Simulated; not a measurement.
# BNH (quartet): wave-function methods side by side at distance N2–H3 = 3.495 Å, 6-31G

Aim: climb from Hartree-Fock through coupled cluster and multireference methods for BNH (quartet) at one geometry and basis, and see what each rung misses.

Method: 6-31G, core rule «outside noble gas», up to 2 orbitals frozen; program: unnamed code, Gaussian basis.

Plan: UHF; CCSD(T) on ROHF; CCSD(T) on UHF; BCCD(T) on ROHF; CISD; CCSDT(Q) on ROHF; CCSDT(Q) on UHF; CCSDTQ on ROHF; CASSCF and MRCISD+Q, 5 electrons in 5 orbitals; CASSCF and NEVPT2, 5 electrons in 5 orbitals; CASSCF and MRCISD+Q, 9 electrons in 9 orbitals; CASSCF and NEVPT2, 9 electrons in 9 orbitals; Full CI.

20 further runs of the same task are left out: 1 for a mislabelled method, 1 for a known fault of the program, 12 that didn't finish, 6 set aside as unsound or not needed.

## Step 1: The system

The geometry derives from a PBE0/def2-TZVP stationary point (not a proven minimum). One bond is set to the value named and the two fragments are kept rigid.

3 atoms, charge 0, spin multiplicity 4.

Atoms are counted from 1 here; the program's logs count them from 0.

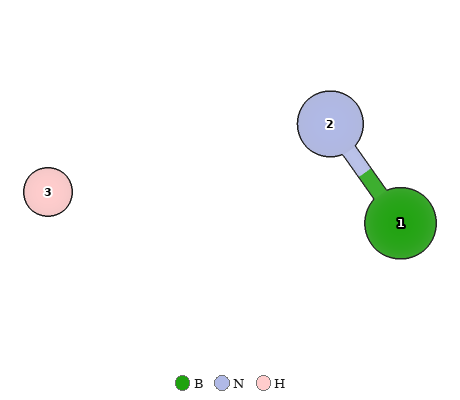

The structure; boron green, nitrogen light blue, hydrogen pink; atoms are numbered from 1 in the order of the file.

In the tables R marks a restricted open-shell determinant and U an unrestricted one; 'pair' is the active space of 5 electrons in 5 orbitals; 'valence' is the active space of 9 electrons in 9 orbitals; energies count from the table's Hartree-Fock row.

## Step 2: UHF

in.yaml

```yaml
crystal:
  periodic: [false, false, false]
  atoms:
    - {symbol: B, position_ang: [0.000000, -0.004006, 0.911110]}
    - {symbol: N, position_ang: [0.000000, -0.201375, -0.540592]}
    - {symbol: H, position_ang: [0.000000, 2.841340, -2.260160]}
basis:
  gaussian: {orbitals: 6-31G}
magnetization: {spin_polarized: true, initial_magnetization: 3}
hamiltonian: {xc: hf}
output: {orbitals: {seedname: orbitals}}
```

Run with:

```console
dft run in.yaml --threads 1 --pin off --events-out ev --progress --plain --max-ram 2393MiB
```

Log:

```text
Functional definition: HF
  name "HF"
  cite "Fock, Z. Phys. 61, 126 (1930) doi:10.1007/BF01340294"
  parent pbe
  exchange = exact_x
  correlation = 0
291 factors; integrals over basis functions are off by at most 1.2e-4 eV
mean field evaluation 1: about -2159.5054 eV, gradient 1.5e1 eV
mean field evaluation 2: about -2159.5090 eV, gradient 1.5e1 eV
mean field evaluation 4: about -2161.2833 eV, gradient 2.3e0 eV
mean field evaluation 8: about -2161.4364 eV, gradient 1.8e-1 eV
mean field evaluation 16: about -2161.4381 eV, gradient 1.1e-2 eV
mean field evaluation 32: about -2161.7582 eV, gradient 9.4e-1 eV
mean field evaluation 64: about -2161.8149 eV, gradient 3.9e-3 eV
mean field evaluation 96: about -2161.5225 eV, gradient 9.7e-1 eV
mean field evaluation 128: about -2161.8155 eV, gradient 1.3e-1 eV
mean field evaluation 160: about -2161.4464 eV, gradient 2.0e-1 eV
mean field evaluation 192: about -2161.8143 eV, gradient 3.8e-5 eV
mean field evaluation 224: about -2161.4384 eV, gradient 2.6e-2 eV
mean field evaluation 256: about -2161.4383 eV, gradient 5.2e-5 eV
mean field evaluation 288: about -2161.5181 eV, gradient 9.6e-3 eV
mean field -2161.81673008 eV, -79.4452994983 hartree, gradient 8.7e-6 eV, S^2 4.119097; 8 other end points of the search recorded, 0 dependent functions left out
reference -2161.81673008 eV, -79.4452994983 hartree; 8, 5 occupied and 12, 15 virtual orbitals, 291 factors
Total energy: -2161.81673008 eV, -79.4452994983 hartree
```

Wall time 0.39 s (1 thread of Arm Neoverse V1, shared host).

From the report: ⟨S²⟩ of the determinant 4.119 (pure quartet: 3.75).

## Step 3: CCSD(T) on ROHF

Edit in.yaml of step 2 so:

```diff
@@ -8,4 +8,3 @@
   gaussian: {orbitals: 6-31G}
-magnetization: {spin_polarized: true, initial_magnetization: 3}
-hamiltonian: {xc: hf}
-output: {orbitals: {seedname: orbitals}}
+magnetization: {spin_polarized: false, initial_magnetization: 3}
+correlation: {method: ccsd_t, electrons: outside_noble_gas}
```

Launched as before.

Log, shortened:

```text
Functional definition: HF
  name "HF"
  cite "Fock, Z. Phys. 61, 126 (1930) doi:10.1007/BF01340294"
  parent pbe
[...]
291 factors; integrals over basis functions are off by at most 1.2e-4 eV
[...]
mean field -2161.45395099 eV, -79.4319676127 hartree, gradient 4.9e-6 eV, S^2 3.750000; 11 other end points of the search recorded, 0 dependent functions left out
[...]
determinant -2161.45395099 eV, -79.4319676127 hartree, with singles and doubles -2164.70744765 eV, -79.5515314097 hartree
determinant -2161.36613408 eV, -79.4287404008 hartree, with singles and doubles -2165.66597383 eV, -79.5867565972 hartree
determinant -2161.36270931 eV, -79.4286145430 hartree, with singles and doubles -2165.66262281 eV, -79.5866334495 hartree
determinant -2159.02744374 eV, -79.3427951160 hartree, with singles and doubles -2163.84862729 eV, -79.5199703438 hartree
determinant -2161.36613408 eV, -79.4287404008 hartree, with singles and doubles -2165.67519852 eV, -79.5870955983 hartree
determinant -2161.36270931 eV, -79.4286145430 hartree, with singles and doubles -2165.67186387 eV, -79.5869730520 hartree
2 core orbitals not correlated: weight in the atoms' cores, before any rotation towards them, 1.000 or more for the frozen orbitals, at most 0.000 for the correlated occupied ones
reference -2161.36613408 eV, -79.4287404008 hartree; 6, 3 occupied and 12, 15 virtual orbitals, 291 factors
second order -3.90180408 eV of doubles, -0.03469762 eV of singles
cycle   1  -4.30906710 eV  change   -2.7e-6 eV  update   6.1e-6
perturbative correction -0.23623372 eV, -0.0086814290 hartree
Total energy: -2165.91143490 eV, -79.5957771249 hartree
```

Run time: 1.4 s. Hardware: 1 thread of Arm Neoverse V1, shared host.

From the report: correlation -4.5453 eV; T1 0.046; largest double amplitude 0.13.

## Step 4: CCSD(T) on UHF

Edit in.yaml of step 3 so:

```diff
@@ -8,3 +8,3 @@
   gaussian: {orbitals: 6-31G}
-magnetization: {spin_polarized: false, initial_magnetization: 3}
+magnetization: {spin_polarized: true, initial_magnetization: 3}
 correlation: {method: ccsd_t, electrons: outside_noble_gas}
```

Same command.

Log, shortened:

```text
Functional definition: HF
  name "HF"
  cite "Fock, Z. Phys. 61, 126 (1930) doi:10.1007/BF01340294"
  parent pbe
[...]
291 factors; integrals over basis functions are off by at most 1.2e-4 eV
[...]
mean field -2161.81673008 eV, -79.4452994983 hartree, gradient 3.0e-6 eV, S^2 4.119097; 28 other end points of the search recorded, 0 dependent functions left out
determinant -2161.81673008 eV, -79.4452994983 hartree, with singles and doubles -2165.09379158 eV, -79.5657292872 hartree
determinant -2161.81425248 eV, -79.4452084483 hartree, with singles and doubles -2165.08671207 eV, -79.5654691201 hartree
determinant -2161.54048914 eV, -79.4351478310 hartree, with singles and doubles -2164.70940336 eV, -79.5516032808 hartree
determinant -2161.52131111 eV, -79.4344430515 hartree, with singles and doubles -2165.65909018 eV, -79.5865036276 hartree
[...]
determinant -2161.43852875 eV, -79.4314008559 hartree, with singles and doubles -2165.68019615 eV, -79.5872792577 hartree
determinant -2161.43832954 eV, -79.4313935351 hartree, with singles and doubles -2165.68015963 eV, -79.5872779156 hartree
determinant -2161.43826181 eV, -79.4313910460 hartree, with singles and doubles -2165.68020319 eV, -79.5872795163 hartree
determinant -2161.43444803 eV, -79.4312508922 hartree, with singles and doubles -2165.67687760 eV, -79.5871573033 hartree
[...]
2 core orbitals not correlated: weight in the atoms' cores, before any rotation towards them, 1.000 or more for the frozen orbitals, at most 0.000 for the correlated occupied ones
reference -2161.52131111 eV, -79.4344430515 hartree; 6, 3 occupied and 12, 15 virtual orbitals, 291 factors
second order -3.22882615 eV of doubles, -0.00000000 eV of singles
cycle   1  -4.17309389 eV  change    1.3e-6 eV  update   4.0e-6
perturbative correction -0.18573363 eV, -0.0068255850 hartree
Total energy: -2165.88013863 eV, -79.5946270083 hartree
```

Run time: 3.4 s. Hardware: 1 thread of Arm Neoverse V1, shared host.

From the report: ⟨S²⟩ of the determinant 4.052 (pure quartet: 3.75); correlation -4.3588 eV; T1 0.088; largest double amplitude 0.15.

## Step 5: BCCD(T) on ROHF

Edit in.yaml of step 4 so:

```diff
@@ -8,3 +8,3 @@
   gaussian: {orbitals: 6-31G}
-magnetization: {spin_polarized: true, initial_magnetization: 3}
-correlation: {method: ccsd_t, electrons: outside_noble_gas}
+magnetization: {spin_polarized: false, initial_magnetization: 3}
+correlation: {method: bccd_t, electrons: outside_noble_gas}
```

Launched as before.

Log, shortened:

```text
Functional definition: HF
  name "HF"
  cite "Fock, Z. Phys. 61, 126 (1930) doi:10.1007/BF01340294"
  parent pbe
[...]
291 factors; integrals over basis functions are off by at most 1.2e-4 eV
[...]
mean field -2161.45395099 eV, -79.4319676127 hartree, gradient 4.9e-6 eV, S^2 3.750000; 11 other end points of the search recorded, 0 dependent functions left out
[...]
determinant -2161.45395099 eV, -79.4319676127 hartree, with singles and doubles -2164.70744765 eV, -79.5515314097 hartree
determinant -2161.36613408 eV, -79.4287404008 hartree, with singles and doubles -2165.66597383 eV, -79.5867565972 hartree
determinant -2161.36270931 eV, -79.4286145430 hartree, with singles and doubles -2165.66262281 eV, -79.5866334495 hartree
determinant -2159.02744374 eV, -79.3427951160 hartree, with singles and doubles -2163.84862729 eV, -79.5199703438 hartree
determinant -2161.36613408 eV, -79.4287404008 hartree, with singles and doubles -2165.67519852 eV, -79.5870955983 hartree
determinant -2161.36270931 eV, -79.4286145430 hartree, with singles and doubles -2165.67186387 eV, -79.5869730520 hartree
2 core orbitals not correlated: weight in the atoms' cores, before any rotation towards them, 1.000 or more for the frozen orbitals, at most 0.000 for the correlated occupied ones
reference -2161.36613408 eV, -79.4287404008 hartree; 6, 3 occupied and 12, 15 virtual orbitals, 291 factors
second order -3.90180408 eV of doubles, -0.03469762 eV of singles
cycle   1  -4.23385882 eV  change    7.5e-2 eV  update   4.7e-2
[...]
cycle  12  -4.24318853 eV  change   -1.0e-6 eV  update   7.5e-6
perturbative correction -0.29103271 eV, -0.0106952549 hartree
Total energy: -2165.90035532 eV, -79.5953699580 hartree
```

Wall time 1.5 s (1 thread of Arm Neoverse V1, shared host).

From the report: correlation -4.5342 eV; largest double amplitude 0.13.

## Step 6: CISD

Edit in.yaml of step 5 so:

```diff
@@ -9,2 +9,2 @@
 magnetization: {spin_polarized: false, initial_magnetization: 3}
-correlation: {method: bccd_t, electrons: outside_noble_gas}
+correlation: {active_space: {ras: {orbitals: [3, 3, 12], electrons: 9, max_holes: 2, max_particles: 2}, fixed_orbitals: true}}
```

The command is unchanged.

Log, shortened:

```text
Functional definition: HF
  name "HF"
  cite "Fock, Z. Phys. 61, 126 (1930) doi:10.1007/BF01340294"
  parent pbe
[...]
291 factors; integrals over basis functions are off by at most 1.2e-4 eV
[...]
mean field -2161.45395099 eV, -79.4319676127 hartree, gradient 4.9e-6 eV, S^2 3.750000; 10 other end points of the search recorded, 0 dependent functions left out
reference -2161.45395099 eV, -79.4319676127 hartree; 8, 5 occupied and 12, 15 virtual orbitals, 291 factors
state -2164.54401791 eV, -79.5455254777 hartree
Total energy: -2164.54401791 eV, -79.5455254777 hartree
```

It took 0.81 s on 1 thread of Arm Neoverse V1, shared host.

From the report: 9,322 determinants.

## Step 7: CCSDT(Q) on ROHF

Edit in.yaml of step 6 so:

```diff
@@ -9,2 +9,2 @@
 magnetization: {spin_polarized: false, initial_magnetization: 3}
-correlation: {active_space: {ras: {orbitals: [3, 3, 12], electrons: 9, max_holes: 2, max_particles: 2}, fixed_orbitals: true}}
+correlation: {method: ccsdt_q, electrons: outside_noble_gas}
```

Same command.

Log, shortened:

```text
Functional definition: HF
  name "HF"
  cite "Fock, Z. Phys. 61, 126 (1930) doi:10.1007/BF01340294"
  parent pbe
[...]
456 factors; integrals over basis functions are off by at most 5.8e-8 eV
[...]
mean field -2161.45398370 eV, -79.4319688147 hartree, gradient 4.9e-6 eV, S^2 3.750000; 11 other end points of the search recorded, 0 dependent functions left out
[...]
determinant -2161.45398370 eV, -79.4319688147 hartree, with singles and doubles -2164.70748747 eV, -79.5515328732 hartree
determinant -2161.36621728 eV, -79.4287434583 hartree, with singles and doubles -2165.66605002 eV, -79.5867593971 hartree
determinant -2161.36279199 eV, -79.4286175813 hartree, with singles and doubles -2165.66269762 eV, -79.5866361986 hartree
determinant -2159.02754984 eV, -79.3427990153 hartree, with singles and doubles -2163.84872107 eV, -79.5199737902 hartree
determinant -2161.36621728 eV, -79.4287434583 hartree, with singles and doubles -2165.67527470 eV, -79.5870983976 hartree
determinant -2161.36279199 eV, -79.4286175813 hartree, with singles and doubles -2165.67193853 eV, -79.5869757958 hartree
2 core orbitals not correlated: weight in the atoms' cores, before any rotation towards them, 1.000 or more for the frozen orbitals, at most 0.000 for the correlated occupied ones
reference -2161.36621728 eV, -79.4287434583 hartree; 6, 3 occupied and 12, 15 virtual orbitals, 456 factors
second order -3.90182195 eV of doubles, -0.03469708 eV of singles
cycle   1  -3.85215781 eV  change    8.6e-2 eV  update   1.4e-1
[...]
cycle  24  -4.58908102 eV  change    6.5e-7 eV  update   7.9e-7
perturbative correction -0.01467607 eV, -0.0005393357 hartree
Total energy: -2165.96997437 eV, -79.5979284108 hartree
```

Wall time 3.9 s (1 thread of Arm Neoverse V1, shared host).

From the report: correlation -4.6038 eV; T1 0.045; largest double amplitude 0.15.

## Step 8: CCSDT(Q) on UHF

Edit in.yaml of step 7 so:

```diff
@@ -8,3 +8,3 @@
   gaussian: {orbitals: 6-31G}
-magnetization: {spin_polarized: false, initial_magnetization: 3}
+magnetization: {spin_polarized: true, initial_magnetization: 3}
 correlation: {method: ccsdt_q, electrons: outside_noble_gas}
```

Same command.

Log, shortened:

```text
Functional definition: HF
  name "HF"
  cite "Fock, Z. Phys. 61, 126 (1930) doi:10.1007/BF01340294"
  parent pbe
[...]
456 factors; integrals over basis functions are off by at most 5.8e-8 eV
[...]
mean field -2161.81677547 eV, -79.4453011666 hartree, gradient 3.0e-6 eV, S^2 4.119100; 27 other end points of the search recorded, 0 dependent functions left out
determinant -2161.81677547 eV, -79.4453011666 hartree, with singles and doubles -2165.09386296 eV, -79.5657319104 hartree
determinant -2161.81430004 eV, -79.4452101961 hartree, with singles and doubles -2165.08678763 eV, -79.5654718969 hartree
determinant -2161.54052032 eV, -79.4351489770 hartree, with singles and doubles -2164.70944312 eV, -79.5516047419 hartree
determinant -2161.52140091 eV, -79.4344463517 hartree, with singles and doubles -2165.65916823 eV, -79.5865064958 hartree
[...]
determinant -2161.43860549 eV, -79.4314036761 hartree, with singles and doubles -2165.68027199 eV, -79.5872820448 hartree
determinant -2161.43840597 eV, -79.4313963438 hartree, with singles and doubles -2165.68023558 eV, -79.5872807069 hartree
determinant -2161.43470190 eV, -79.4312602217 hartree, with singles and doubles -2165.67691421 eV, -79.5871586485 hartree
determinant -2161.43452254 eV, -79.4312536306 hartree, with singles and doubles -2165.67694983 eV, -79.5871599577 hartree
[...]
2 core orbitals not correlated: weight in the atoms' cores, before any rotation towards them, 1.000 or more for the frozen orbitals, at most 0.000 for the correlated occupied ones
reference -2161.43470190 eV, -79.4312602218 hartree; 6, 3 occupied and 12, 15 virtual orbitals, 456 factors
second order -3.75721731 eV of doubles, -0.00000000 eV of singles
cycle   1  -3.75065081 eV  change    6.6e-3 eV  update   1.4e-1
[...]
cycle  29  -4.51758597 eV  change   -3.6e-7 eV  update   9.5e-7
perturbative correction -0.02798168 eV, -0.0010283078 hartree
Total energy: -2165.98026955 eV, -79.5983067519 hartree
```

Wall time 8 s (1 thread of Arm Neoverse V1, shared host).

From the report: ⟨S²⟩ of the determinant 3.783 (pure quartet: 3.75); correlation -4.5456 eV; T1 0.045; largest double amplitude 0.15.

## Step 9: CCSDTQ on ROHF

Edit in.yaml of step 8 so:

```diff
@@ -8,3 +8,3 @@
   gaussian: {orbitals: 6-31G}
-magnetization: {spin_polarized: true, initial_magnetization: 3}
-correlation: {method: ccsdt_q, electrons: outside_noble_gas}
+magnetization: {spin_polarized: false, initial_magnetization: 3}
+correlation: {method: ccsdtq, electrons: outside_noble_gas}
```

Same command.

Log, shortened:

```text
Functional definition: HF
  name "HF"
  cite "Fock, Z. Phys. 61, 126 (1930) doi:10.1007/BF01340294"
  parent pbe
[...]
456 factors; integrals over basis functions are off by at most 5.8e-8 eV
[...]
mean field -2161.45398370 eV, -79.4319688147 hartree, gradient 4.9e-6 eV, S^2 3.750000; 11 other end points of the search recorded, 0 dependent functions left out
[...]
determinant -2161.45398370 eV, -79.4319688147 hartree, with singles and doubles -2164.70748747 eV, -79.5515328732 hartree
determinant -2161.36621728 eV, -79.4287434583 hartree, with singles and doubles -2165.66605002 eV, -79.5867593971 hartree
determinant -2161.36279199 eV, -79.4286175813 hartree, with singles and doubles -2165.66269762 eV, -79.5866361986 hartree
determinant -2159.02754984 eV, -79.3427990153 hartree, with singles and doubles -2163.84872107 eV, -79.5199737902 hartree
determinant -2161.36621728 eV, -79.4287434583 hartree, with singles and doubles -2165.67527470 eV, -79.5870983976 hartree
determinant -2161.36279199 eV, -79.4286175813 hartree, with singles and doubles -2165.67193853 eV, -79.5869757958 hartree
2 core orbitals not correlated: weight in the atoms' cores, before any rotation towards them, 1.000 or more for the frozen orbitals, at most 0.000 for the correlated occupied ones
reference -2161.36621728 eV, -79.4287434583 hartree; 6, 3 occupied and 12, 15 virtual orbitals, 456 factors
second order -3.90182195 eV of doubles, -0.03469708 eV of singles
cycle   1  -3.85215781 eV  change    8.6e-2 eV  update   1.4e-1
[...]
cycle  27  -4.60739885 eV  change   -1.5e-7 eV  update   7.5e-7
Total energy: -2165.97361612 eV, -79.5980622429 hartree
```

Run time: 40 s. Hardware: 1 thread of Arm Neoverse V1, shared host; peak memory 0.26 GiB.

From the report: correlation -4.6074 eV; T1 0.043; largest double amplitude 0.15.

## Step 10: CASSCF and MRCISD+Q, 5 electrons in 5 orbitals

Edit in.yaml of step 9 so:

```diff
@@ -9,2 +9,2 @@
 magnetization: {spin_polarized: false, initial_magnetization: 3}
-correlation: {method: ccsdtq, electrons: outside_noble_gas}
+correlation: {method: fic_mrcisd_q, electrons: outside_noble_gas, active_space: {window: {electrons: 5, orbitals: 5}}}
```

Launched as before.

Log, shortened:

```text
Functional definition: HF
  name "HF"
  cite "Fock, Z. Phys. 61, 126 (1930) doi:10.1007/BF01340294"
  parent pbe
[...]
291 factors; integrals over basis functions are off by at most 1.2e-4 eV
[...]
mean field -2161.45395099 eV, -79.4319676127 hartree, gradient 4.9e-6 eV, S^2 3.750000; 10 other end points of the search recorded, 0 dependent functions left out
reference -2161.45395099 eV, -79.4319676127 hartree; 8, 5 occupied and 12, 15 virtual orbitals, 291 factors
state -2162.42786933 eV, -79.4677584518 hartree
contracted CI cycle   1: correlation 0.00000000 eV, 0.0000000000 hartree, residual 1.34e1 eV
contracted CI cycle   2: correlation -2.81008123 eV, -0.1032685805 hartree, residual 2.98e0 eV
contracted CI cycle   3: correlation -3.02419992 eV, -0.1111372970 hartree, residual 1.16e0 eV
contracted CI cycle   4: correlation -3.06421352 eV, -0.1126077698 hartree, residual 5.65e-1 eV
contracted CI cycle   5: correlation -3.07411177 eV, -0.1129715237 hartree, residual 3.13e-1 eV
contracted CI cycle   6: correlation -3.07670039 eV, -0.1130666539 hartree, residual 1.20e-1 eV
contracted CI cycle   7: correlation -3.07717551 eV, -0.1130841143 hartree, residual 5.73e-2 eV
contracted CI cycle   8: correlation -3.07728199 eV, -0.1130880272 hartree, residual 2.92e-2 eV
contracted CI cycle   9: correlation -3.07730181 eV, -0.1130887556 hartree, residual 1.09e-2 eV
contracted CI cycle  10: correlation -3.07730446 eV, -0.1130888531 hartree, residual 3.20e-3 eV
contracted CI cycle  11: correlation -3.07730471 eV, -0.1130888621 hartree, residual 1.01e-3 eV
state -2162.42786933 eV, -79.4677584518 hartree; corrected -2165.79740670 eV, -79.5915866660 hartree
Total energy: -2165.79740670 eV, -79.5915866660 hartree
```

It took 1 s on 1 thread of Arm Neoverse V1, shared host.

From the report: 17 determinants; active occupations 1.84, 1.00, 1.00, 1.00, 0.16.

## Step 11: CASSCF and NEVPT2, 5 electrons in 5 orbitals

Edit in.yaml of step 10 so:

```diff
@@ -9,2 +9,2 @@
 magnetization: {spin_polarized: false, initial_magnetization: 3}
-correlation: {method: fic_mrcisd_q, electrons: outside_noble_gas, active_space: {window: {electrons: 5, orbitals: 5}}}
+correlation: {method: sc_nevpt2, electrons: outside_noble_gas, active_space: {window: {electrons: 5, orbitals: 5}}}
```

Launched as before.

Log, shortened:

```text
Functional definition: HF
  name "HF"
  cite "Fock, Z. Phys. 61, 126 (1930) doi:10.1007/BF01340294"
  parent pbe
[...]
291 factors; integrals over basis functions are off by at most 1.2e-4 eV
[...]
mean field -2161.45395099 eV, -79.4319676127 hartree, gradient 4.9e-6 eV, S^2 3.750000; 10 other end points of the search recorded, 0 dependent functions left out
reference -2161.45395099 eV, -79.4319676127 hartree; 8, 5 occupied and 12, 15 virtual orbitals, 291 factors
state -2162.42786933 eV, -79.4677584518 hartree
state -2162.42786933 eV, -79.4677584518 hartree; corrected -2165.13210582 eV, -79.5671373096 hartree
Total energy: -2165.13210582 eV, -79.5671373096 hartree
```

Wall time 0.69 s (1 thread of Arm Neoverse V1, shared host).

From the report: 17 determinants; active occupations 1.84, 1.00, 1.00, 1.00, 0.16.

(Continued in part 2 of 2.)
